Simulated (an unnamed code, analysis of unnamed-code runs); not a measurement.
# A defect in a sheet: Br_S (site 1) in monolayer NbS2Br2, part 2 of 3

We look for the structure, spin, formation energy and gap states of neutral Br_S (site 1) in monolayer NbS2Br2. Model: a cell of 40 host atoms with 1 S taken out and 1 Br put in.

unnamed code; plane-wave PAW DFT, PBE, LDA and PBEsol; supercells relaxed in a periodic cell with vacuum, the primitive cell and the final single points with the Coulomb interaction cut along the normal.

So far. Step 4 (Band edges against the vacuum level): The band edges were searched for over the zone, on the density of this mesh. The valence top lies 5.61 eV and the conduction bottom 4.04 eV below the vacuum level: a gap of 1.57 eV.

## (5) Relaxing the neutral defect

Level of this step: plane-wave PAW DFT, PBE, fully periodic cell with vacuum; relaxation of a defect in a monolayer at fixed charge, a uniform background where charged (unnamed code).

Atoms start from random displacements, so no symmetry is imposed. The relaxation runs in a plain periodic cell, 18 Å high against 35 Å with the cut-off, with 14 Å between the perfect sheet and its image; that is cheaper, but a defect with a dipole feels the field of its images there. The electron count is odd, and the moment is held at 1 μB.

Input file q0_M1.relax/input.yaml:

```yaml
crystal:
  lattice:
    - [13.26924358, 0.03893901, 0.0]
    - [-6.5131459, 11.56079366, 0.0]
    - [0.0, 0.0, 18.0]
  atoms:
    - { symbol: Nb, position: [6.29e-06, 0.00036411, 0.50000065] }
    - { symbol: Nb, position: [0.1259619, 0.37441253, 0.49999935] }
    - { symbol: S, position: [0.19927191, 0.07367775, 0.5481391] }
    - { symbol: S, position: [0.07585263, 0.45025454, 0.61306833] }
    - { symbol: Br, position: [0.42669628, 0.30109889, 0.4518609] }
    - { symbol: S, position: [0.05011556, 0.4245221, 0.38693167] }
    - { symbol: Br, position: [0.00984918, 0.17981932, 0.58598575] }
    - { symbol: Br, position: [0.30541504, 0.3842545, 0.58598643] }
    - { symbol: Br, position: [0.11611901, 0.19495732, 0.41401425] }
    - { symbol: Br, position: [0.32055315, 0.49052214, 0.41401357] }
    - { symbol: Nb, position: [6.29e-06, 0.50036411, 0.50000065] }
    - { symbol: Nb, position: [0.1259619, 0.87441253, 0.49999935] }
    - { symbol: S, position: [0.19927191, 0.57367775, 0.5481391] }
    - { symbol: S, position: [0.07585263, 0.95025454, 0.61306833] }
    - { symbol: S, position: [0.42669628, 0.80109889, 0.4518609] }
    - { symbol: S, position: [0.05011556, 0.9245221, 0.38693167] }
    - { symbol: Br, position: [0.00984918, 0.67981932, 0.58598575] }
    - { symbol: Br, position: [0.30541504, 0.8842545, 0.58598643] }
    - { symbol: Br, position: [0.11611901, 0.69495732, 0.41401425] }
    - { symbol: Br, position: [0.32055315, 0.99052214, 0.41401357] }
    - { symbol: Nb, position: [0.50000629, 0.00036411, 0.50000065] }
    - { symbol: Nb, position: [0.6259619, 0.37441253, 0.49999935] }
    - { symbol: S, position: [0.69927191, 0.07367775, 0.5481391] }
    - { symbol: S, position: [0.57585263, 0.45025454, 0.61306833] }
    - { symbol: S, position: [0.92669628, 0.30109889, 0.4518609] }
    - { symbol: S, position: [0.55011556, 0.4245221, 0.38693167] }
    - { symbol: Br, position: [0.50984918, 0.17981932, 0.58598575] }
    - { symbol: Br, position: [0.80541504, 0.3842545, 0.58598643] }
    - { symbol: Br, position: [0.61611901, 0.19495732, 0.41401425] }
    - { symbol: Br, position: [0.82055315, 0.49052214, 0.41401357] }
    - { symbol: Nb, position: [0.50000629, 0.50036411, 0.50000065] }
    - { symbol: Nb, position: [0.6259619, 0.87441253, 0.49999935] }
    - { symbol: S, position: [0.69927191, 0.57367775, 0.5481391] }
    - { symbol: S, position: [0.57585263, 0.95025454, 0.61306833] }
    - { symbol: S, position: [0.92669628, 0.80109889, 0.4518609] }
    - { symbol: S, position: [0.55011556, 0.9245221, 0.38693167] }
    - { symbol: Br, position: [0.50984918, 0.67981932, 0.58598575] }
    - { symbol: Br, position: [0.80541504, 0.8842545, 0.58598643] }
    - { symbol: Br, position: [0.61611901, 0.69495732, 0.41401425] }
    - { symbol: Br, position: [0.82055315, 0.99052214, 0.41401357] }
basis:
  ecutwfc: 420
  xc_grid: 2
hamiltonian:
  xc: pbe
kpoints:
  mp_grid: { grid: [1, 1, 1] }
magnetization:
  spin_polarized: true
  initial_magnetization: 1
  spin_locking: { lock_magnetization: hard }
scf:
  occupations: { method: fixed }
  max_iter: 60
output:
  forces: true
relax:
  f_tol: 0.02
  max_steps: 80
  random_displacement: { amplitude: 0.05, seed: 5530 }
```

The run is started by

```sh
> dft run input.yaml --threads 4 --pin off --max-ram 10362MiB --backend cpu --events-out ev --progress --plain --runs-dir out
```

Numbers of over 12 decimals in the logs are rounded to 6 here.

The program printed:

```text
[...]
Crystal: 40 atoms, lattice volume = 2765.819 Å³
Basis set: ecut = 420 eV, 54077 PW (Γ), exchange–correlation on 180×180×250 points (8 copies of the dense FFT grid, shifted against one another)
Bands: 197, of which v1, the nominal top of the filled ones, is band 157 counted from 1 (156 counted from 0)
Symmetry: 1 space group operations
k-points: 1
[...]
Starting moments: Σ|m| = 1 μB on 40 of 40 sites
[...]
SCF iter   1: F=—  HF=-97307.319854 eV  |F-HF|=—  |Δ(HF+E_count)|=         —  Δρ=1.66e-2 (↑1.62e-2 ↓1.66e-2)  dr2=4.91e1  dr2_m=1.76e-2  M=1.000 μB ∫|m|=1.011 μB  β_m=0.30  ethr=3.10e-3  ⟨swp⟩=5.0  Hψ=1468  notcnv=0  defer=70
[...]
spin=Collinear: Resta preconditioning applied to the charge; magnetization (m = ρ↑ − ρ↓) channel mixes plain (no charge-response kernel on spin).
SCF iter   2: F=—  HF=-97296.923500 eV  |F-HF|=—  |Δ(HF+E_count)|=    1.04e1  Δρ=7.83e-3 (↑7.48e-3 ↓7.83e-3)  dr2=7.20e0  dr2_m=2.38e-2  M=1.000 μB ∫|m|=1.020 μB  β_m=0.35  ethr=3.10e-3  ⟨swp⟩=3.0  Hψ=743  notcnv=0  defer=68
[...]
SCF iter  15: F=-97295.033730 eV  HF=-97295.033731 eV  |F-HF|=1.90e-7  |Δ(HF+E_count)|=   1.60e-7  Δρ=1.51e-6 (↑1.51e-6 ↓1.07e-6)  dr2=2.53e-7  dr2_m=2.31e-8  M=1.000 μB ∫|m|=1.149 μB  ethr=1.81e-10  ⟨swp⟩=3.0  Hψ=819  notcnv=0
SCF 1 converged in 15 iterations: F = -97295.033730 eV  dr2 = 2.53e-7
[...]
relax step   1: F+E_penalty+E_count = -97295.03373033 eV  Δ(F+E_penalty+E_count) = +0.000e0 eV  max|allowed force component| = 5.522e0 eV/Å  Δτ_max = 0.0000 Å  (15 SCF iters, dr2 threshold 1.00e-5 eV, accepted)
[...]
relax step   2: F+E_penalty+E_count = -97296.67701423 eV  Δ(F+E_penalty+E_count) = -1.643e0 eV  max|allowed force component| = 1.736e0 eV/Å  Δτ_max = 0.1916 Å  (11 SCF iters, dr2 threshold 1.00e-4 eV, accepted)
relax step   3: F+E_penalty+E_count = -97296.96864317 eV  Δ(F+E_penalty+E_count) = -2.916e-1 eV  max|allowed force component| = 1.005e0 eV/Å  Δτ_max = 0.2000 Å  (10 SCF iters, dr2 threshold 1.00e-4 eV, accepted)
relax step   4: F+E_penalty+E_count = -97297.11630076 eV  Δ(F+E_penalty+E_count) = -1.477e-1 eV  max|allowed force component| = 1.515e-1 eV/Å  Δτ_max = 0.1456 Å  (8 SCF iters, dr2 threshold 9.98e-5 eV, accepted)
relax step   5: F+E_penalty+E_count = -97297.12296892 eV  Δ(F+E_penalty+E_count) = -6.668e-3 eV  max|allowed force component| = 4.307e-2 eV/Å  Δτ_max = 0.0433 Å  (10 SCF iters, dr2 threshold 1.43e-6 eV, accepted)
relax step   6: F+E_penalty+E_count = -97297.12459377 eV  Δ(F+E_penalty+E_count) = -1.625e-3 eV  max|allowed force component| = 4.811e-2 eV/Å  Δτ_max = 0.0269 Å  (12 SCF iters, accepted)
[...]
relax step   7: F+E_penalty+E_count = -97297.12501673 eV  Δ(F+E_penalty+E_count) = -4.230e-4 eV  max|allowed force component| = 1.443e-2 eV/Å  Δτ_max = 0.0094 Å  (10 SCF iters, accepted)
SCF converged after 10 iterations
Stability checked in part: among states of this total moment the steps that led to this state did not find it unstable. No probe was made; neither looks for a lower state of another moment (fixed_total_moment; see scf.lower_state_search)
Magnetization: 1.0000 μB (157.0000 up, 156.0000 down)
Absolute magnetization: 1.1465 μB (∫|ρ↑−ρ↓|, with the PAW one-centre terms)
[...]
Per-site moments (μB) at R_I (Å): [(0.000437035, 1.026048), (0.000387929, 1.025875), (0.00395495, 0.839435), [... 37 left out ...]
Free energy (F): -97297.125017 eV
[...]
Internal energy: -97297.125017 eV  (E = F + TS)
E sigma→0 (E₀):  -97297.125017 eV
Fermi energy:    -1.465528 (↑ -1.465528, ↓ -1.493664) eV
[...]
--- Forces (eV/Å), atoms counted from 1 ---
  atom   1  Nb    -0.00180462     0.00040088    -0.00098456
  atom   2  Nb    -0.00134065     0.00283172     0.00275416
  atom   3  S      0.00256412     0.00351353    -0.00079707
  atom   4  S      0.00088596     0.00032075     0.00007592
  atom   5  Br    -0.00466692    -0.00725510    -0.00281427
  atom   6  S     -0.00021794    -0.00019184    -0.00035752
  atom   7  Br    -0.00013471    -0.00144234    -0.00115833
  atom   8  Br     0.00040043    -0.00063108    -0.00211720
  atom   9  Br    -0.00079335    -0.00010941     0.00128721
  atom  10  Br     0.00108896     0.00000624     0.00093292
  atom  11  Nb     0.00032877    -0.00272579    -0.00235203
  atom  12  Nb     0.00198323    -0.00102164     0.00043267
  atom  13  S      0.00061382     0.00094824    -0.00000453
  atom  14  S     -0.00089703    -0.00112033     0.00120736
  atom  15  S     -0.00002706     0.00100702    -0.00157445
  atom  16  S      0.00069163     0.00127091    -0.00110756
  atom  17  Br    -0.00107357    -0.00117652    -0.00065439
  atom  18  Br    -0.00098666    -0.00092261    -0.00073501
  atom  19  Br    -0.00000892    -0.00005964    -0.00009983
  atom  20  Br     0.00103904    -0.00067363     0.00101007
  atom  21  Nb     0.00400848    -0.00032409     0.00149294
  atom  22  Nb    -0.01410363     0.00875959    -0.00399045
  atom  23  S     -0.00039522    -0.00103474     0.00151868
  atom  24  S      0.00064761     0.00192809     0.00385283
[...]
atom  33  S      0.00194970     0.00338169     0.00558983
  atom  34  S      0.00147587     0.00208027    -0.00266619
  atom  35  S     -0.00104861    -0.00157893     0.00019004
  atom  36  S     -0.00174686    -0.00123103    -0.00002869
  atom  37  Br     0.00267673     0.00051666    -0.00214290
  atom  38  Br    -0.00014773    -0.00157398    -0.00061481
  atom  39  Br     0.00058239     0.00004872     0.00081591
  atom  40  Br    -0.00086184     0.00046005    -0.00021291
  max |Σ_I F_I| component: 8.34e-6 eV/Å
--- Relaxed structure (7 steps of the walk, 7 accepted, 0 SCFs on fresh bases) ---
  F+E_penalty+E_count = -97297.12501673 eV   max|allowed force component| = 1.443e-2 eV/Å
  atoms:
    - { symbol: Nb, position: [0.000304, 0.000177, 0.500873] }
    - { symbol: Nb, position: [0.125117, 0.374666, 0.500373] }
    - { symbol: S, position: [0.199168, 0.073237, 0.551509] }
    - { symbol: S, position: [0.073566, 0.448831, 0.613352] }
    - { symbol: Br, position: [0.400441, 0.274522, 0.453092] }
    - { symbol: S, position: [0.050026, 0.424620, 0.387151] }
    - { symbol: Br, position: [0.009039, 0.179652, 0.586340] }
    - { symbol: Br, position: [0.304388, 0.387911, 0.586434] }
    - { symbol: Br, position: [0.113429, 0.194122, 0.414497] }
    - { symbol: Br, position: [0.319406, 0.490799, 0.413616] }
    - { symbol: Nb, position: [-0.000229, 0.500456, 0.499967] }
    - { symbol: Nb, position: [0.126118, 0.874370, 0.500864] }
    - { symbol: S, position: [0.198095, 0.573441, 0.549595] }
    - { symbol: S, position: [0.072498, 0.946550, 0.613609] }
    - { symbol: S, position: [0.427080, 0.800087, 0.451673] }
    - { symbol: S, position: [0.052238, 0.926307, 0.387871] }
    - { symbol: Br, position: [0.008413, 0.679233, 0.585866] }
    - { symbol: Br, position: [0.305604, 0.883110, 0.586323] }
    - { symbol: Br, position: [0.116567, 0.694747, 0.414743] }
    - { symbol: Br, position: [0.320046, 0.987505, 0.414489] }
    - { symbol: Nb, position: [0.500623, -0.000775, 0.500363] }
    - { symbol: Nb, position: [0.624027, 0.372223, 0.497547] }
    - { symbol: S, position: [0.699415, 0.072215, 0.549559] }
    - { symbol: S, position: [0.568192, 0.442278, 0.610119] }
    - { symbol: S, position: [0.925968, 0.301109, 0.451684] }
    - { symbol: S, position: [0.576124, 0.450238, 0.386556] }
    - { symbol: Br, position: [0.513816, 0.178462, 0.586422] }
    - { symbol: Br, position: [0.803689, 0.385074, 0.584267] }
    - { symbol: Br, position: [0.616709, 0.193528, 0.413602] }
    - { symbol: Br, position: [0.822628, 0.491458, 0.414274] }
    - { symbol: Nb, position: [0.498122, 0.498111, 0.497546] }
    - { symbol: Nb, position: [0.626419, 0.873866, 0.499952] }
    - { symbol: S, position: [0.695236, 0.569332, 0.549573] }
    - { symbol: S, position: [0.574814, 0.947699, 0.613342] }
    - { symbol: S, position: [0.927510, 0.801569, 0.451345] }
    - { symbol: S, position: [0.550608, 0.924147, 0.387142] }
    - { symbol: Br, position: [0.510990, 0.677794, 0.584275] }
    - { symbol: Br, position: [0.805162, 0.882483, 0.585866] }
    - { symbol: Br, position: [0.617376, 0.696698, 0.414273] }
    - { symbol: Br, position: [0.820708, 0.990604, 0.414728] }
```

The job ended after 4 min (4 threads of Arm Neoverse V1, shared host; peak memory 3.3 GiB).

In the next tables energies count from the displaced start, and moves from the positions in the input.

Step by step:

| step | energy less that of the first step (eV) | largest force component (eV/Å) |
| --- | --- | --- |
| 1 | 0.0000 | 5.5220 |
| 2 | -1.6433 | 1.7360 |
| 3 | -1.9349 | 1.0051 |
| 4 | -2.0826 | 0.1515 |
| 5 | -2.0892 | 0.0431 |
| 6 | -2.0909 | 0.0481 |
| 7 | -2.0913 | 0.0144 |

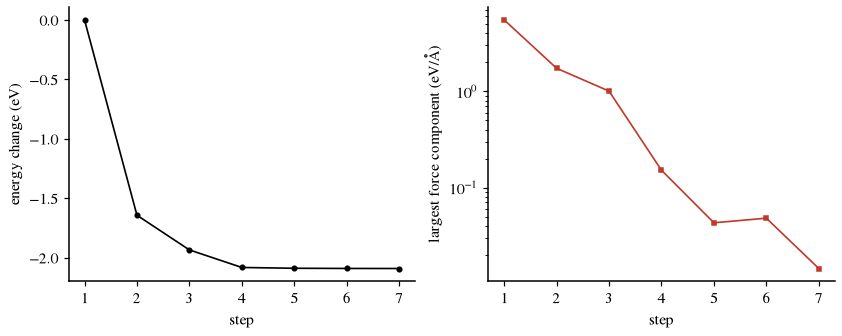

Energy and largest force along the relaxation.

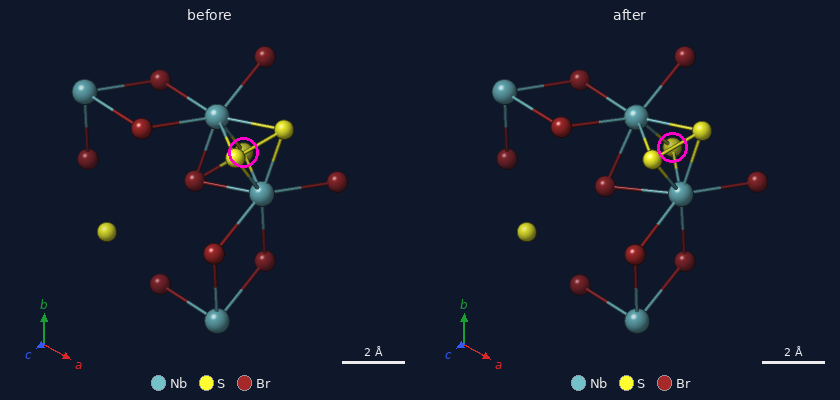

Before and after: the atoms that start within 5 Å of the centre. S26, which moves most, is ringed if it is among them. Bonds to atoms that aren't drawn are left out.

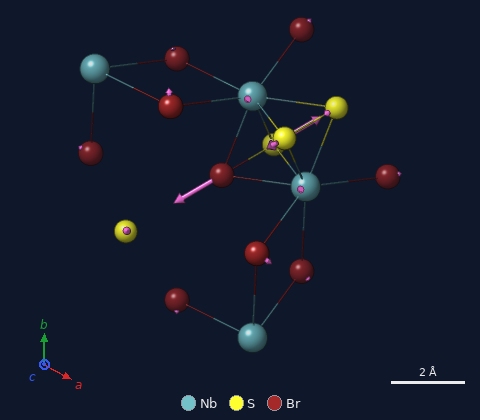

Displacements in the relaxation from the typed sites near the centre, exaggerated, the mean shift taken out; the longest in the cell stands for 0.36 Å. Bonds to atoms that aren't drawn are left out.

The atoms that moved most (Å, from the sites as typed, ahead of the random displacement, the mean shift of all atoms taken out):

| atom | dx | dy | dz | length |
| --- | --- | --- | --- | --- |
| S26 | 0.179 | 0.308 | -0.009 | 0.356 |
| Br5 | -0.174 | -0.299 | 0.020 | 0.346 |
| S24 | -0.048 | -0.083 | -0.055 | 0.111 |
| Br8 | -0.036 | 0.052 | 0.006 | 0.063 |
| Br27 | 0.063 | -0.006 | 0.006 | 0.063 |
| S3 | 0.003 | 0.004 | 0.059 | 0.059 |
| S33 | -0.024 | -0.041 | 0.024 | 0.053 |
| Nb31 | -0.009 | -0.017 | -0.046 | 0.050 |

Final coordinates:

```xyz
40
Lattice="13.2692 0.0389 0.0000 -6.5131 11.5608 0.0000 0.0000 0.0000 18.0000" Properties=species:S:1:pos:R:3
Nb    0.0029    0.0021    9.0157
Nb   -0.7800    4.3363    9.0067
S     2.1658    0.8544    9.9272
S    -1.9471    5.1917   11.0403
Br    3.5255    3.1893    8.1557
S    -2.1018    4.9109    6.9687
Br   -1.0502    2.0773   10.5541
Br    1.5125    4.4964   10.5558
Br    0.2408    2.2486    7.4609
Br    1.0416    5.6865    7.4451
Nb   -3.2626    5.7857    8.9994
Nb   -4.0214   10.1133    9.0156
S    -1.1063    6.6372    9.8927
S    -5.2030   10.9457   11.0450
S     0.4559    9.2663    8.1301
S    -5.3400   10.7109    6.9817
Br   -4.3123    7.8528   10.5456
Br   -1.6967   10.2214   10.5538
Br   -2.9782    8.0364    7.4654
Br   -2.1850   11.4288    7.4608
Nb    6.6479    0.0105    9.0065
Nb    5.8560    4.3275    8.9558
S     8.8103    0.8621    9.8921
S     4.6588    5.1352   10.9821
S    10.3257    3.5171    8.1303
S     4.7123    5.2275    6.9580
Br    5.6556    2.0832   10.5556
Br    8.1563    4.4831   10.5168
Br    6.9228    2.2613    7.4448
Br    7.7147    5.7137    7.4569
Nb    3.3654    5.7780    8.9558
Nb    2.6205   10.1270    8.9991
S     5.5171    6.6090    9.8923
S     1.4548   10.9786   11.0402
S     7.0866    9.3029    8.1242
S     1.2870   10.7053    6.9686
Br    2.3659    7.8557   10.5169
Br    4.9361   10.2336   10.5456
Br    3.6544    8.0784    7.4569
Br    4.4382   11.4841    7.4651
```

The atoms nearest to the centre after the run:

| atom | distance (Å) |
| --- | --- |
| Br5 | 0.355 |
| S26 | 2.323 |
| Nb31 | 2.447 |
| Nb22 | 2.452 |
| Br8 | 3.414 |
| Br27 | 3.419 |
| S24 | 3.423 |
| Br10 | 3.512 |
| Br29 | 3.519 |
| S3 | 3.544 |

With the common shift of the atoms taken out, the largest displacement is 0.36 Å, and the sheet with its defect is 0.02 Å thicker than the perfect one.

[end of part 2 of 3]

[Logs are printed without paths, hosts, clocks, repeated set-up lines and the standing remarks that a program may print on its own settings, such as how far it seeks lower states.]

[Hosts, paths, dates, database ids (printed as entryN), source tags and the programs' standing remarks are cut or masked in the printed files.]

[Maps of the electrostatic potential energy from the unnamed code leave out the sawtooth potential of an applied field or a dipole correction, so their vacuum need not be flat.]
